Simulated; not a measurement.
# The antisite Zn_C in CaZnC2O6 (R-3) at charge −1, part 2 of 2

Aim: the structure, spin and electronic states of Zn_C in CaZnC2O6 (R-3) with charge −1. The model is a cell of 80 host atoms with 1 C taken out and 1 Zn put in.

Plane-wave PAW DFT, PBEsol; relaxation and single points of a defect supercell at fixed charge in a uniform background.

So far: Set-up; Relaxation, PBEsol.

**2. Relaxation, PBEsol (continued)**

Level of this step: plane-wave PAW DFT, PBEsol; relaxation of all atoms of a defect supercell at fixed charge in a uniform background.

Relaxation path:

```csv
step,energy less that of the first step (eV),largest force component (eV/Å)
1,0.0000,62.3100
2,-22.2974,20.3280
3,-29.1258,7.6684
4,-30.6880,3.6646
5,-31.2896,0.8565
6,-31.4267,0.2507
7,-31.3490,0.7555
8,-31.4418,0.1241
9,-31.4361,0.1472
10,-31.4526,0.0380
11,-31.4531,0.0757
12,-31.4540,0.0213
13,-31.4541,0.0338
14,-31.4542,0.0100
```

Relaxation steps 7, 9 were tried and not accepted.

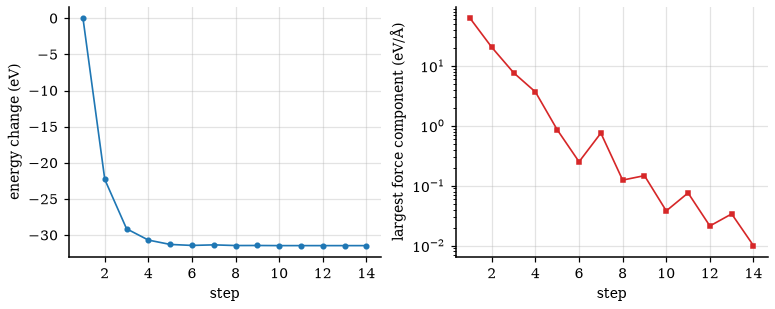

Energy and largest force along the relaxation.

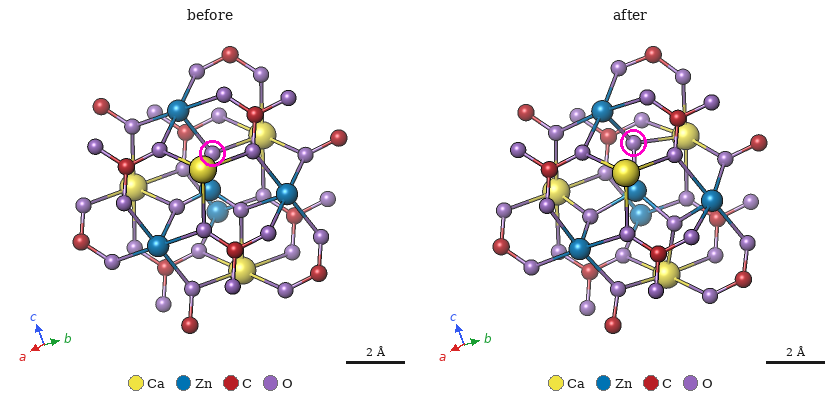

Before and after: the atoms that start within 5 Å of the centre. O6, which moves most, is ringed if it is among them.

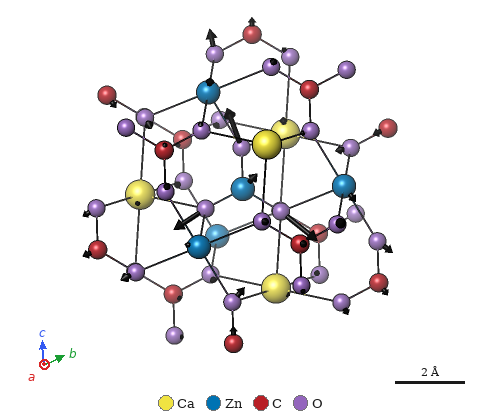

Displacements in the relaxation from the typed sites near the centre, exaggerated, the mean shift taken out; the longest in the cell stands for 0.57 Å.

The atoms that moved most (Å, from the sites as typed, ahead of the random displacement, the mean shift of all atoms taken out):

```csv
atom,dx,dy,dz,length
O6,-0.120,-0.520,-0.189,0.566
O35,-0.199,0.474,0.061,0.518
O57,0.390,0.059,-0.072,0.401
O7,-0.047,-0.227,0.061,0.240
Zn13,-0.116,-0.037,0.112,0.166
O40,0.007,0.042,0.160,0.166
O55,0.154,0.018,0.021,0.157
O56,-0.126,-0.055,0.069,0.154
```

The largest force component ends at 0.0100 eV/Å, within the tolerance of 0.02 eV/Å. The energy fell by 31.45 eV, counted from the randomly displaced start.

Neighbours of Zn13 at the end:

```csv
atom,distance (Å)
O6,1.770
O35,1.773
O57,1.815
O39,2.856
Zn32,2.992
Zn2,3.021
O10,3.048
Zn52,3.103
O58,3.119
```

**3. Levels and charges at this geometry**

Defect states can disperse in a cell of this size, so the energy is taken again at a 2×2×2 shifted mesh, on the relaxed structure. This run also reports how far each state near the gap is spread, and the spin density at the nuclei.

The sampling is now a 2×2×2 shifted mesh.

qm1_M1.point/input.yaml

```yaml
crystal:
  checkpoint: "../qm1_M1.relax.run"
  host: checkpoint
total_charge: -1
basis:
  ecutwfc: 420
  xc_grid: 2
hamiltonian:
  xc: pbesol
kpoints:
  mp_grid: { grid: [2, 2, 2], shift: [0.5, 0.5, 0.5] }
magnetization:
  spin_polarized: true
  initial_magnetization: 1
  spin_locking: { lock_magnetization: hard }
scf:
  occupations: { method: fermi_dirac, width: 0.01 }
  max_iter: 80
output:
  forces: true
  eigenvalues: true
  charged_corrections:
    epsilon: [3.38, 3.38, 2.61]
    static_epsilon: [10.54, 10.54, 8.61]
    defect_position: [0.378862, 0.378862, 0.878862]
  eigenstates: { localisation: true }
  populations: true
  efg: {}
  band_densities: [{ bands: [v1, v1] }, { bands: [c1, c1] }]
  write_density: true
  write_potential: true
  volumetric_format: npy
checkpoint:
  read: "../qm1_M1.relax.run"
  write: "../qm1_M1.point.run"
  compress: false
  write_wavefunctions: false
  write_every: 100000
```

Started as:

```console
dft run input.yaml --threads 4 --pin off --max-ram 7536MiB --backend cpu --events-out ev --progress --plain --runs-dir out
```

Numbers of over 12 decimals in the logs are rounded to 6 here.

What it wrote:

```text
[...]
crystal.checkpoint: the structure is that of <dir>, a `relax` run, at its step 14: its result, under pbesol at a charge of -1 e; 80 atoms read, 0 with a starting moment; crystal.structure_sha256 for this input is
[...]
Crystal: 80 atoms, lattice volume = 851.613 Å³
Basis set: ecut = 420 eV, 16631 PW (Γ), exchange–correlation on 162×162×162 points (8 copies of the dense FFT grid, shifted against one another)
Bands: 349, of which v1, the nominal top of the filled ones, is band 269 counted from 1 (268 counted from 0)
Symmetry: 1 space group operations
[...]
k-points: 4 of 8 (time reversal used)
[...]
Stability of the state it starts from, as read at its close in the collinear treatment: not read negative (Ritz values of 1 − χ₀K, real part plus size of imaginary part, from 1.0 to 1.2, by its mixing steps under no symmetry); [...]
Starting moments: Σ|m| = 1 μB on 80 of 80 sites; this step starts from the density that it was given
[...]
iter 1 solved again at ethr=9.72e-7 eV; its pass at ethr=3.10e-3 eV (dr2=5.22e-3 eV) is discarded
[...]
SCF iter  10: F=-74517.771986 eV  HF=-74517.771986 eV  |F-HF|=4.67e-9  |Δ(HF+E_count)|=   4.55e-9  Δρ=7.36e-7 (↑6.19e-7 ↓7.36e-7)  dr2=9.06e-9  dr2_m=6.49e-10  M=1.000 μB ∫|m|=1.109 μB  ethr=4.19e-12  ⟨swp⟩=8.0  Hψ=14439  notcnv=0
SCF 1 converged in 10 iterations: F = -74517.771986 eV  dr2 = 9.06e-9
[...]
SCF converged after 10 iterations
[...]
Magnetization: 1.0000 μB (269.0000 up, 268.0000 down)
Absolute magnetization: 1.1151 μB (∫|ρ↑−ρ↓|, with the PAW one-centre terms)
[...]
Per-site moments (μB) at R_I (Å): [(2.1257158734338482e-5, 0.949644), (0.00462563, 0.788925), (3.178312620758084e-8, 0.530883), [... 77 left out ...]
Free energy (F): -74517.771986 eV
[...]
Internal energy: -74517.771985 eV  (E = F + TS)
E sigma→0 (E₀):  -74517.771985 eV
Entropy (-TS):   -0.000000 eV (-0.000 meV/atom)
Fermi energy:    6.458141 (↑ 7.984736, ↓ 6.458141) eV
[...]
--- Forces (eV/Å), atoms counted from 1 ---
  atom   1  Ca    -0.00247826     0.00064524    -0.00155902
  atom   2  Zn    -0.01315582     0.00995973    -0.01250589
  [... 3 atoms left out ...]
  atom   6  O     -0.00386563    -0.00694875     0.01495430
  [... 3 atoms left out ...]
  atom  10  O     -0.01453823    -0.00541261    -0.00492517
  [... 2 atoms left out ...]
  atom  13  Zn    -0.01599059    -0.01164688    -0.02406596
  [... 18 atoms left out ...]
  atom  32  Zn     0.01459274     0.00498580     0.00802309
  [... 2 atoms left out ...]
  atom  35  O     -0.00207844     0.00314921     0.00949078
  [... 3 atoms left out ...]
  atom  39  O      0.00191143     0.00893272     0.00265627
  [... 1 atom left out ...]
  atom  41  Ca    -0.00050867     0.00947452     0.00810268
  [... 10 atoms left out ...]
  atom  52  Zn    -0.00686902     0.01004607     0.00655703
  [... 4 atoms left out ...]
  atom  57  O      0.00268505     0.01017265    -0.01062083
  [... 23 atoms left out ...]
  max |Σ_I F_I| component: 4.09e-5 eV/Å
--- PAW observables at the nuclei: V_zz in 10²¹ V/m², potentials from the cell's mean, atoms counted from 1 ---
  [... 2 lines on atoms farther from the defect left out ...]
  atom   2  Zn V_zz =    -6.463236   η = 0.3674   by run symmetry: allowed
            electrostatic potential = -3942.831339 V   contact ρ = 166246.976797 e/Å³   contact ρ_s (e/Å³): all electrons -0.203619, valence -0.190148
  [... 6 lines on atoms farther from the defect left out ...]
  atom   6  O  V_zz =    +4.684129   η = 0.7222   by run symmetry: allowed
[...]
atom  10  O  V_zz =   +11.367100   η = 0.9392   by run symmetry: allowed
[...]
atom  13  Zn V_zz =   +15.539233   η = 0.5666   by run symmetry: allowed
[...]
atom  32  Zn V_zz =    -6.574811   η = 0.2596   by run symmetry: allowed
[...]
atom  35  O  V_zz =    +7.618705   η = 0.4436   by run symmetry: allowed
[...]
atom  39  O  V_zz =   +11.369613   η = 0.9031   by run symmetry: allowed
[...]
atom  41  Ca V_zz =    -3.504989   η = 0.6458   by run symmetry: allowed
[...]
atom  52  Zn V_zz =    -6.073302   η = 0.7206   by run symmetry: allowed
[...]
atom  57  O  V_zz =   +11.191335   η = 0.6604   by run symmetry: allowed
[...]
F Makov-Payne    = n/a  (the rows are of the electrons' constant alone; dft place-levels tells what screens the charge)
[...]
--- Band table (eV; the first three rows and the last of 8) ---
[...]
[... further k-points left out ...]
--- Löwdin populations: 80 sites ---
  site symbol       q [e]    m [muB]
     0     Ca      8.2987     0.0000
     1     Zn     10.5128     0.0019
  [... 3 atoms left out ...]
     5      O      7.1538     0.2337
  [... 3 atoms left out ...]
     9      O      6.6488     0.0003
  [... 2 atoms left out ...]
    12     Zn     10.4654     0.1042
  [... 18 atoms left out ...]
    31     Zn     10.5021     0.0141
  [... 2 atoms left out ...]
    34      O      7.1422     0.2610
  [... 3 atoms left out ...]
    38      O      6.6531     0.0009
  [... 1 atom left out ...]
    40     Ca      8.2986    -0.0000
  [... 10 atoms left out ...]
    51     Zn     10.5057     0.0083
  [... 4 atoms left out ...]
    56      O      7.1511     0.2837
  [... 23 atoms left out ...]
  spilling = 0.010635 (of n_electrons = 537.000000)
--- Band densities, each state counted as filled ---
  window                                       electrons  max residual (eV)  cut levels
  bands: [v1, v1]                    1.000000 + 1.000000             1.4e-4           0
  bands: [c1, c1]                    1.000000 + 1.000000             5.6e-5           0
```

The job ended after 1.9 min (4 threads of INTEL XEON PLATINUM 8581C at 2.30GHz (Emerald Rapids), shared host; peak memory 5.9 GiB).

Reading the cycles: dr2 is the Hartree energy of the density residual (eV), the measure of convergence; HF is the Harris–Foulkes estimate of the energy, which meets the free energy F at convergence.

Under PBEsol at a 2×2×2 shifted mesh the largest force component on this structure is 0.06 eV/Å.

States next to the filling edge at the first k-point, on the run's own zero (eigenstates.tsv). The participation number counts the atoms that a state is spread over, of 80; bands count from 0.

```csv
spin,band,energy (eV),occupation,participation,largest share on,share
down,262,5.651,1.00,25.7,O36,0.09
down,263,5.670,1.00,19.4,O6,0.12
down,264,5.838,1.00,12.8,O6,0.22
down,265,5.851,1.00,11.3,O57,0.23
down,266,6.120,1.00,8.7,O57,0.22
down,267,6.313,1.00,6.2,O57,0.26
down,268,6.635,0.00,5.9,O57,0.23
down,269,9.787,0.00,42.3,C3,0.04
down,270,10.076,0.00,49.7,C14,0.06
down,271,10.528,0.00,41.5,C63,0.06
down,272,10.671,0.00,21.7,C14,0.14
up,263,5.593,1.00,25.1,O6,0.10
up,264,5.728,1.00,18.5,O57,0.14
up,265,5.754,1.00,22.3,O6,0.10
up,266,5.915,1.00,10.1,O57,0.25
up,267,6.081,1.00,7.9,O57,0.20
up,268,6.168,1.00,7.1,O57,0.21
up,269,9.785,0.00,43.2,C3,0.04
up,270,10.065,0.00,50.9,C14,0.05
up,271,10.527,0.00,41.8,C63,0.06
up,272,10.669,0.00,21.3,C14,0.14
up,273,10.735,0.00,18.2,C53,0.14
```

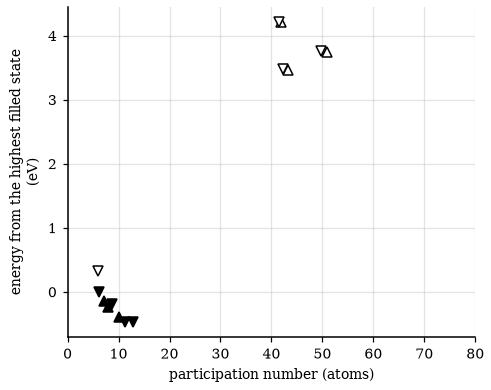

States next to the filling edge at the first k-point: energy against spread. Filled marks are occupied, open marks empty; triangles up and down are the spins.

Under PBEsol at the first k-point of a 2×2×2 shifted mesh, the highest filled state is spin down, spread over 6 of 80 atoms, and the lowest empty one, 0.32 eV above it, is spin down, spread over 6 of 80 atoms.

Löwdin populations of the atoms near the centre, and their excess over far atoms of the same element, which can also hold differences between inequivalent host sites (the log counts sites from 0):

```csv
atom,distance from the centre (Å),electrons,excess
Zn13,0.16,10.465,-0.039
O57,1.69,7.151,0.497
O35,1.80,7.142,0.488
O6,1.82,7.154,0.500
O39,3.01,6.653,-0.001
Zn52,3.04,10.506,0.001
Zn2,3.09,10.513,0.008
Zn32,3.10,10.502,-0.002
```

The largest moments in the atoms' spheres: O57 0.22, O35 0.20, O6 0.18, Zn13 0.14, O36 0.02, Zn32 0.02 μB.

Isotropic hyperfine couplings from the contact spin densities (Fermi contact term with core polarisation, no dipolar part), the largest:

```csv
atom,isotope,distance from the centre (Å),contact spin density (e/Å³),A (MHz)
Zn13,67Zn,0.16,-1.25,-52.1
Zn2,67Zn,3.09,-0.204,-8.5
O57,17O,1.69,0.0921,-8.3
O36,17O,4.35,0.0831,-7.5
Zn52,67Zn,3.04,-0.165,-6.8
O6,17O,1.82,0.0749,-6.7
O35,17O,1.80,0.0732,-6.6
O55,17O,4.37,0.0675,-6.1
Zn32,67Zn,3.10,-0.0804,-3.3
O37,17O,3.40,0.0351,-3.2
```

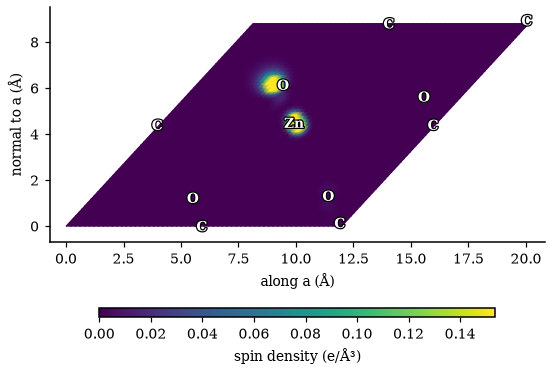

Spin density in the ac plane at fractional y = 0.379, through the centre, with atoms of C and O and Zn within 0.45 Å of it.

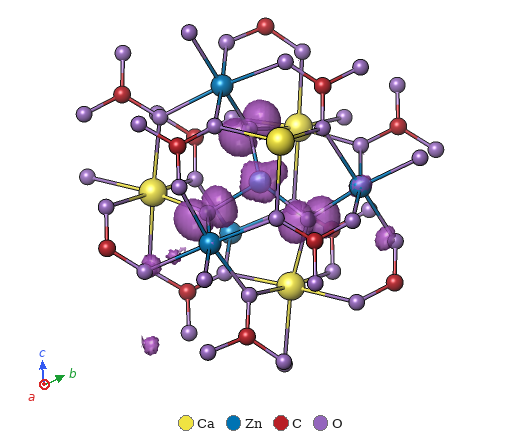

Surface of spin density = 0.03 e/Å³, which holds about 70 % of the integral of its size. Atoms within 5.5 Å of the centre are drawn.

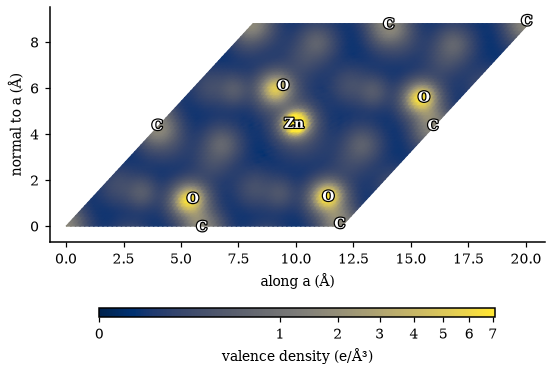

Valence density in the ac plane at fractional y = 0.379, through the centre, with atoms of C and O and Zn within 0.45 Å of it. It is the smooth field of the valence electrons, not physical close to the nuclei. The colour scale is stretched toward low values.

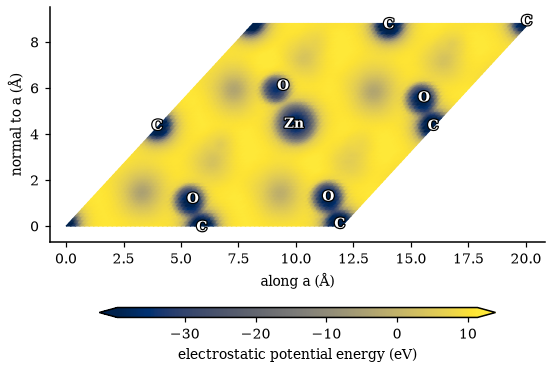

Electrostatic potential energy in the ac plane at fractional y = 0.379, through the centre, with atoms of C and O and Zn within 0.45 Å of it. With pseudopotentials it is smooth inside the atoms' cores, unlike the true potential.

From the caveats of place-levels on the PBEsol run of this state at a 2×2×2 shifted mesh, each cut to its opening words:

- charge −1 (1 μB): it parts from the run at its places by a charge that spreads by about 1.7 Å along one vector (1.4 Å or more is wide), by the spins about the atoms, where the [...]

**4. What came out**

```json
{
  "charge": "−1",
  "total moment": "1.00 μB, locked in the input",
  "energy gained in the first finished relaxation of this state as set up": "31.45 eV, from the randomly displaced start",
  "largest displacement from the ideal sites": "0.57 Å",
  "neighbours of Zn13": "O 1.77, O 1.77, O 1.81, O 2.86, Zn 2.99, Zn 3.02, O 3.05 Å",
  "correction by place-levels, image charge and alignment (PBEsol)": "0.15 eV",
  "move of Zn13 off its site": "0.17 Å",
  "highest filled state at the first k-point": "spin down, spread over 6 of 80 atoms",
  "lowest empty state at the first k-point": "0.32 eV above it, spin down, spread over 6 of 80 atoms",
  "largest moment in an atom's sphere": "0.22 μB on O57; 1 other comes within a tenth of that",
  "largest contact hyperfine coupling": "-52 MHz (67Zn, Zn13)"
}
```

In words: At charge −1 the cell relaxes by 31.45 eV from its start (a figure that depends in part on that start) in its first finished relaxation; after the last one (PBEsol) atoms stand up to 0.57 Å from the ideal sites; at the first k-point the highest filled state is spread over 6 of 80 atoms and the lowest empty one lies 0.32 eV above it. place-levels (PBEsol) holds charge −1 at 1 μB, and puts (0/−1) at 1.03 eV and (−1/−2) at 1.14 eV above the valence top, with a gap of 4.05 eV. The energy fell by 31.454 eV from the randomly displaced start; against the sites as typed, O6 ends farthest off, by 0.57 Å, once the mean shift is taken out. Against a neutral run at the same places, place-levels reads the difference in charge as wide (1.70 Å where it is widest against the cell, wide from 1.40 Å); the carrier so read can be that of either run. Keep in mind: PBEsol makes the gap too small and tends to spread out bound carriers.

[Logs are printed without paths, hosts, clocks, repeated set-up lines and the standing remarks that a program may print on its own settings, such as how far it seeks lower states.]

[Hosts, paths, dates, database ids (printed as entryN), source tags and the programs' standing remarks are cut or masked in the printed files.]

[A defect's name tells the site on which it was built; relaxed atoms can leave that site.]

[For some hosts the program warned that the k-mesh of the response run may be too coarse for force constants and the static dielectric constant; such warnings are not shown here.]
